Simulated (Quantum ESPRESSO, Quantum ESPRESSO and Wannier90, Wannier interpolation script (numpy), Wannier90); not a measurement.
**AlNi: Hall response under strain**

Aim: follow the Hall conductivities of AlNi as the cell is strained.

Main program and level: Quantum ESPRESSO and Wannier90; PBE, plane waves, spinors with spin–orbit coupling; Wannier interpolation.

The database entry behind the starting cell differs from later determinations by our own check (about 0.2 % short), so it need not match the best structure at ambient conditions.

### Step 1. Set-up

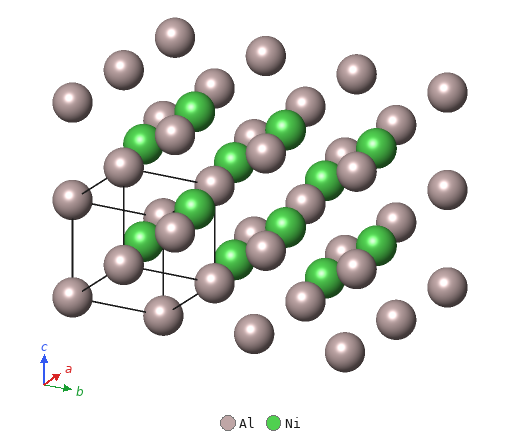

The starting structure, seen from a free direction (aluminium light grey, nickel green). 2×3×2 cells are drawn. Some periodic images of atoms are drawn too.

Coordinates:

```cif
data_structure
_symmetry_space_group_name_H-M 'Pm-3m'
_symmetry_Int_Tables_number 221
_cell_length_a 2.8810
_cell_length_b 2.8810
_cell_length_c 2.8810
_cell_angle_alpha 90.000
_cell_angle_beta 90.000
_cell_angle_gamma 90.000
_cell_volume 23.91
loop_
_atom_site_label
_atom_site_type_symbol
_atom_site_symmetry_multiplicity
_atom_site_Wyckoff_symbol
_atom_site_fract_x
_atom_site_fract_y
_atom_site_fract_z
_atom_site_occupancy
Al1 Al 1 a 0.00000 0.00000 0.00000 1
Ni1 Ni 1 b 0.50000 0.50000 0.50000 1
```

The cell is taken from the Crystallography Open Database. 

### Step 2. SCF on spinors, Quantum ESPRESSO

Without spin–orbit coupling the spin Hall conductivity of a non-magnetic crystal vanishes, so the run uses two-component states. It also sets the energy scale for the windows of the Wannier step.

Input file scf.in:

```
&control
  calculation = 'scf', prefix = 'w', outdir = './tmp', pseudo_dir = './pseudo'
/
&system
  ibrav = 0, nat = 2, ntyp = 2
  ecutwfc = 83
  occupations = 'smearing', smearing = 'fd', degauss = 0.003675
  nbnd = 37
  noncolin = .true., lspinorb = .true.
/
&electrons
  conv_thr = 1e-09, mixing_beta = 0.4, mixing_mode = 'plain', electron_maxstep = 100
/
CELL_PARAMETERS angstrom
 2.88100000 0.00000000 0.00000000
 0.00000000 2.88100000 0.00000000
 0.00000000 0.00000000 2.88100000
ATOMIC_SPECIES
 Al 1.0 Al.upf
 Ni 1.0 Ni.upf
ATOMIC_POSITIONS crystal
 Al 0.00000000 0.00000000 0.00000000
 Ni 0.50000000 0.50000000 0.50000000
K_POINTS automatic
 7 7 7 0 0 0
```

Launch:

```
$ OMP_NUM_THREADS=1 mpirun -n 8 pw.x -nk 8 -in scf.in > scf.out
```

What it wrote:

```text
[excerpt: banner, timings and solver notes left out]
Program PWSCF v.7.5 starts
     bravais-lattice index     =            0
     lattice parameter (alat)  =       5.4443  a.u.
     unit-cell volume          =     161.3713 (a.u.)^3
     number of atoms/cell      =            2
     number of atomic types    =            2
     number of electrons       =        21.00
     number of Kohn-Sham states=           37
[...]
Called by electrons:
     Called by c_bands:
     Called by *egterg:
     Called by h_psi:
                                        0.00s GPU  (     118 calls)
     General routines
     Parallel routines
=------------------------------------------------------------------------------=
   JOB DONE.
=------------------------------------------------------------------------------=
=------------------------------------------------------------------------------=
   JOB DONE.
=------------------------------------------------------------------------------=
[key lines of the parts left out:]
!    total energy              =    -340.26574500 Ry
the Fermi energy is    14.3239 ev
convergence has been achieved in  10 iterations
```

It took 5.7 s on 8 MPI ranks of Intel Xeon at 2.60GHz (Ice Lake), shared host; 43 s of CPU time.

Numbers from this step:

| Item | Value |
| --- | --- |
| Fermi energy | 14.32 eV |

The run, held to time reversal, converged; its Fermi energy lies at 14.32 eV on this program's zero.

### Step 3. States on the Wannier mesh

This interface needs every point of a uniform mesh, without symmetry, and many empty states for the outer window.

Input file nscf.in:

```
&control
  calculation = 'nscf', prefix = 'w', outdir = './tmp', pseudo_dir = './pseudo', verbosity = 'low'
/
&system
  ibrav = 0, nat = 2, ntyp = 2
  ecutwfc = 83
  occupations = 'smearing', smearing = 'fd', degauss = 0.003675
  nbnd = 62
  noncolin = .true., lspinorb = .true.
  nosym = .true., noinv = .true.
/
&electrons
  conv_thr = 1e-09, mixing_beta = 0.4, mixing_mode = 'plain', electron_maxstep = 100, diago_full_acc = .true.
/
CELL_PARAMETERS angstrom
 2.88100000 0.00000000 0.00000000
 0.00000000 2.88100000 0.00000000
 0.00000000 0.00000000 2.88100000
ATOMIC_SPECIES
 Al 1.0 Al.upf
 Ni 1.0 Ni.upf
ATOMIC_POSITIONS crystal
 Al 0.00000000 0.00000000 0.00000000
 Ni 0.50000000 0.50000000 0.50000000
K_POINTS crystal
125
 0.0000000000 0.0000000000 0.0000000000 0.00800000
 0.0000000000 0.0000000000 0.2000000000 0.00800000
 0.0000000000 0.0000000000 0.4000000000 0.00800000
 ... (the rest of the uniform mesh)
```

Launch:

```
$ OMP_NUM_THREADS=1 mpirun -n 8 pw.x -nk 8 -in nscf.in > nscf.out
```

What it wrote:

```text
[excerpt: banner, timings and solver notes left out]
[banner, memory and clock lines left out]
     bravais-lattice index     =            0
     lattice parameter (alat)  =       5.4443  a.u.
     unit-cell volume          =     161.3713 (a.u.)^3
     number of atoms/cell      =            2
     number of atomic types    =            2
     number of electrons       =        21.00
     number of Kohn-Sham states=           62
     kinetic-energy cutoff     =      83.0000  Ry
     charge density cutoff     =     332.0000  Ry
[...]
Dense  grid:    16519 G-vectors     FFT dimensions: (  32,  32,  32)
     The potential is recalculated from file :
     ./tmp/w.save/charge-density
     Starting wfcs are   28 randomized atomic wfcs +   34 random wfcs
     Band Structure Calculation
     End of band structure calculation
     Number of k-points >= 100: set verbosity='high' to print the bands.
     the Fermi energy is    14.0814 ev
     (compare with:    14.3239 eV, computed in scf)
     XML data file, pseudopotentials, collected wavefunctions
                                        0.00s GPU  (     548 calls)
                                        0.00s GPU  (     548 calls)
```

Wall time 28 s (8 MPI ranks).

### Step 4. Overlaps, projections and spin matrices

Overlaps between neighbouring points give spreads and the position operator; the spin matrices serve the spin current.

Input file pw2wan.in:

```
&inputpp
  outdir = './tmp', prefix = 'w', seedname = 'w'
  write_mmn = .true., write_amn = .true., write_spn = .true., spn_formatted = .true.
/
```

Launch:

```
$ OMP_NUM_THREADS=1 mpirun -n 8 pw2wannier90.x -in pw2wan.in > pw2wannier90.out
```

What it wrote:

```text
[excerpt: banner, timings and solver notes left out]
[banner, memory and clock lines left out]
     Reading nscf_save data
     ./tmp/w.save/
     IMPORTANT: XC functional enforced from input :
     Exchange-correlation= PBE
                           (   1   4   3   4   0   0   0)
     Any further DFT definition will be discarded
     Please, verify this is what you really want
     Reading collected, re-writing distributed wavefunctions
      Spin CASE ( non-collinear )
  Wannier mode is: standalone
  -----------------
  *** Reading nnkp
  -----------------
[...]
0.000000    0.000000    0.000000  1  1  1    1.000000
[... cut ...]
  *** Compute  A projections
  Number of local k points =      125
  AMN calculated
  ---------------
  *** Compute  M
  ---------------
  Number of local k points =      125
  MMN calculated
  ------------------
  *** Compute  Spin
  ------------------
  Number of local k points =      125
  SPIN calculated
  *** Orbital terms are not computed
  *** SHC terms are not computed
  ----------------
  *** Write bands
  ----------------
  *** Plot info is not printed
  *** Parity info is not printed
  ------------
  *** Stop pp
  ------------
     Internal routines:
     Internal routines:
```

It took 13 s on 8 MPI ranks; 1.7 min of CPU time.

### Step 5. Wannier90

Wannier90 first disentangles the subspace, then fixes the gauge.

Input file w.win:

```
num_wann = 26
num_bands = 54
exclude_bands = 1-8
dis_win_max = 51.9
dis_froz_max = 17.32
dis_num_iter = 200
dis_conv_tol = 1e-7
dis_mix_ratio = 0.8
num_iter = 200
conv_tol = 1e-6
conv_window = 4
num_print_cycles = 50
guiding_centres = true
spinors = true
spn_formatted = true
write_u_matrices = true
begin projections
f=0.000000,0.000000,0.000000:s;p
f=0.500000,0.500000,0.500000:s;p;d
end projections
begin unit_cell_cart
ang
 2.88100000 0.00000000 0.00000000
 0.00000000 2.88100000 0.00000000
 0.00000000 0.00000000 2.88100000
end unit_cell_cart
begin atoms_frac
Al 0.00000000 0.00000000 0.00000000
Ni 0.50000000 0.50000000 0.50000000
end atoms_frac
mp_grid = 5 5 5
begin kpoints
 0.0000000000 0.0000000000 0.0000000000
 0.0000000000 0.0000000000 0.2000000000
 0.0000000000 0.0000000000 0.4000000000
 ... (the rest of the uniform mesh)
end kpoints
```

Launch:

```
$ OMP_NUM_THREADS=1 mpirun -n 8 wannier90.x w > wannier90.out
```

What it wrote:

```text
[excerpt: banners, tables of k-points and intermediate centres left out]
                                    SYSTEM
                                    ------
                              Lattice Vectors (Ang)
                    a_1     2.881000   0.000000   0.000000
                    a_2     0.000000   2.881000   0.000000
                    a_3     0.000000   0.000000   2.881000
                   Unit Cell Volume:      23.91276  (Ang^3)
                        Reciprocal-Space Vectors (Ang^-1)
                    b_1     2.180904   0.000000   0.000000
[...]
 All done: wannier90 exiting
```

Hardware: 8 MPI ranks.

This step gave:

| Quantity | Value |
| --- | --- |
| gauge-invariant spread | 18.27 Å² |
| diagonal spread | 0.02210 Å² |
| off-diagonal spread | 5.576 Å² |
| total spread | 23.86 Å² |

Interpolated by postw90 (geninterp) along a path through the zone, the model misses the run's bands near the Fermi energy by 58 meV r.m.s. (229 meV at most).

### Step 6. Berry-phase sums

The spin Berry curvature peaks sharply where spin–orbit coupling splits states near the Fermi energy, so the sum is repeated on finer meshes, and a temperature smooths the occupation step.

A script takes Wannier90's subspace and gauge as they are, with no iterations of its own, and reads the exact spin matrices. Pairs of states closer than 0.02 eV are damped in the spin and orbital sums (the key broadening serves the optics alone). Meshes are rounded to multiples of the Wannier mesh, and the results are averaged over the point group, which imposes its zeros and equalities. 

Input file berry.in:

```
seed = w
model = wannier90
reduce_mesh = true
fermi_energy = 14.32387
temperature = 300
threads = 8
electrons = 13
meshes = 35 35 35  75 75 75  110 110 110
outer_window = 2.8 51.9
frozen_window = 2.8 17.32
broadening = 0.1
```

Launch:

```
$ python berry.py berry.in
```

What it wrote:

```text
Wannier interpolation of Berry-phase quantities

 bands 54, functions 26, k-points 125 (5 5 5), neighbours 6
 states in the outer window: 46 to 52; frozen: 12 to 16
 subspace: Omega_I = 18.2652 A^2 [...]; least singular value of the projections 3.93e-01; [...]; share on the trial orbitals 0.9566
 total spread 23.8633 A^2
   n      centre (A)                     spread (A^2)
   1   -0.4536   -0.2316   -0.2257     1.2067
   2   -0.3599    0.3567   -0.2330     1.2064
   3   -0.0046   -0.0816    0.5470     1.2076
   4   -0.0341    0.0345    0.5504     1.2077
   5    0.4662   -0.2159   -0.2140     1.2058
   6    0.5205    0.1193   -0.1503     1.2066
[...]
sums are averaged over 96 operations of the point group (48 with time reversal)
 Fermi level of the model for 13 electrons at 300 K: 14.1339 eV (-190 meV from the typed one)
 model ready after 4 s

 anomalous Hall conductivity at the Fermi level (S/cm)
   mesh            T = 0: yz          zx          xy    |  T: yz          zx          xy       seconds   points summed
   35   35   35          0.0         0.0         0.0  |         0.0         0.0         0.0       8.7     42875
   75   75   75          0.0         0.0         0.0  |         0.0         0.0         0.0       3.8     15000
  110  110  110          0.0         0.0         0.0  |         0.0         0.0         0.0       8.5     45500
 mesh 35 35 35: spin Hall z:xy x:yz y:zx     161.1     161.1     161.1; orbital     477.2     477.2     477.2; Nernst   0.000   0.000   0.000
 mesh 75 75 75: spin Hall z:xy x:yz y:zx     151.2     151.2     151.2; orbital     496.4     496.4     496.4; Nernst   0.000   0.000   0.000
 mesh 110 110 110: spin Hall z:xy x:yz y:zx     163.2     163.2     163.2; orbital     473.1     473.1     473.1; Nernst   0.000   0.000   0.000
 largest part removed by the averaging on the shifted mesh 35 35 35 (noise of model and mesh): ahc 5, shc 35, ohc 124

 at the Fermi level, T = 300 K: states below 13.000, density of states 0.946 /eV a cell
[...]
plasma energies xx yy zz (eV):    6.755    6.755    6.755
[...]
spin Hall conductivity ((hbar/e) S/cm); rows current, columns field
   x         0.0        0.0        0.0
             0.0        0.0      163.2
             0.0     -163.2        0.0
   y         0.0        0.0     -163.2
             0.0        0.0        0.0
           163.2        0.0        0.0
   z         0.0      163.2        0.0
          -163.2        0.0        0.0
             0.0        0.0        0.0
 orbital (atom-centred) Hall conductivity ((hbar/e) S/cm); rows current, columns field
   x         0.0        0.0        0.0
             0.0        0.0      473.1
             0.0     -473.1        0.0
   y         0.0        0.0     -473.1
             0.0        0.0        0.0
           473.1        0.0        0.0
   z         0.0      473.1        0.0
          -473.1        0.0        0.0
             0.0        0.0        0.0
[...]
done after 25 s
```

Wall time 25 s (8 threads); peak memory 0.41 GiB; 2.9 min of CPU time.

The model misses the run's bands near the Fermi energy by more than 50 meV r.m.s. or 400 meV, so its sums are not taken as properties.

This step gave:

```yaml
least_singular_value_of_the_projections: 0.3933
miss_along_the_path_near_the_fermi_energy_r_m_s: 0.0584 eV
miss_along_the_path_near_the_fermi_energy_largest: 0.2289 eV
```

### Step 7. The state with spin–orbit coupling, Quantum ESPRESSO

The cell is changed (axial strain -0.040, counted from the unstrained cell), and the chain is run anew.

The cell differs from the one that the last finished run ended in (a 2.881 → 2.940 Å, b 2.881 → 2.940 Å, c 2.881 → 2.766 Å).

Edit scf.in of step 2 so:

```diff
@@ -14,5 +14,5 @@
 CELL_PARAMETERS angstrom
- 2.88100000 0.00000000 0.00000000
- 0.00000000 2.88100000 0.00000000
- 0.00000000 0.00000000 2.88100000
+ 2.94040831 0.00000000 0.00000000
+ 0.00000000 2.94040831 0.00000000
+ 0.00000000 0.00000000 2.76576000
 ATOMIC_SPECIES
@@ -24,2 +24,2 @@
 K_POINTS automatic
- 7 7 7 0 0 0
+ 7 7 8 0 0 0
```

Launch:

```
$ OMP_NUM_THREADS=1 mpirun -n 8 pw.x -nk 8 -in scf.in > scf.out
```

What it wrote:

```text
[excerpt: banner, timings and solver notes left out]
[banner, memory and clock lines left out]
     bravais-lattice index     =            0
     lattice parameter (alat)  =       5.5566  a.u.
     unit-cell volume          =     161.3713 (a.u.)^3
     number of atoms/cell      =            2
     number of atomic types    =            2
     number of electrons       =        21.00
     number of Kohn-Sham states=           37
[...]
The total energy is F=E-TS. E is the sum of the following terms:
     one-electron contribution =    -233.87737547 Ry
     hartree contribution      =     128.08689584 Ry
     xc contribution           =     -45.17598735 Ry
     ewald contribution        =    -189.29614116 Ry
     convergence has been achieved in  10 iterations
     XML data file, charge density, pseudopotentials, collected wavefunctions
                                        0.00s GPU  (     263 calls)
                                        0.00s GPU  (     263 calls)
[key lines of the parts left out:]
!    total energy              =    -340.26317787 Ry
the Fermi energy is    14.2060 ev
```

The job ended after 14 s (8 MPI ranks).

Numbers from this step:

```
Fermi energy : 14.21 eV
```

The run, held to time reversal, converged; its Fermi energy lies at 14.21 eV on this program's zero.

### Step 8. Subspace and localisation

Wannier90 is run for this member, with up to 200 localisation steps.

Edit w.win of step 5 so:

```diff
@@ -3,4 +3,4 @@
 exclude_bands = 1-8
-dis_win_max = 51.9
-dis_froz_max = 17.32
+dis_win_max = 52.04
+dis_froz_max = 17.21
 dis_num_iter = 200
@@ -22,5 +22,5 @@
 ang
- 2.88100000 0.00000000 0.00000000
- 0.00000000 2.88100000 0.00000000
- 0.00000000 0.00000000 2.88100000
+ 2.94040831 0.00000000 0.00000000
+ 0.00000000 2.94040831 0.00000000
+ 0.00000000 0.00000000 2.76576000
 end unit_cell_cart
```

Launch:

```
$ OMP_NUM_THREADS=1 mpirun -n 8 wannier90.x w > wannier90.out
```

What it wrote:

```text
[excerpt: banners, tables of k-points and intermediate centres left out]
                                    SYSTEM
                                    ------
                              Lattice Vectors (Ang)
                    a_1     2.940408   0.000000   0.000000
                    a_2     0.000000   2.940408   0.000000
                    a_3     0.000000   0.000000   2.765760
                   Unit Cell Volume:      23.91276  (Ang^3)
                        Reciprocal-Space Vectors (Ang^-1)
                    b_1     2.136841   0.000000   0.000000
[...]
 All done: wannier90 exiting
```

This step gave:

- gauge-invariant spread: 18.14 Å²
- diagonal spread: 4.82e-6 Å²
- off-diagonal spread: 11.59 Å²
- total spread: 29.74 Å²

Interpolated by postw90 (geninterp) along a path through the zone, the model misses the run's bands near the Fermi energy by 39 meV r.m.s. (122 meV at most).

(Part 1 of 2 ends here.)

[Logs and program files are shortened in this print: banners, set-up blocks, solver, clock and traceback lines can be left out without a mark of their own.]

[Logs are printed without paths, hosts, clocks, repeated set-up lines and the standing remarks that a program may print on its own settings, such as how far it seeks lower states.]

[Hosts, paths, dates, database ids (printed as entryN), source tags and the programs' standing remarks are cut or masked in the printed files.]

[Where a cell is said to come from a database of computed structures, the database is the Materials Project.]

[Lattice constants of own cells that a recipe calls measured were typed without a cited source.]
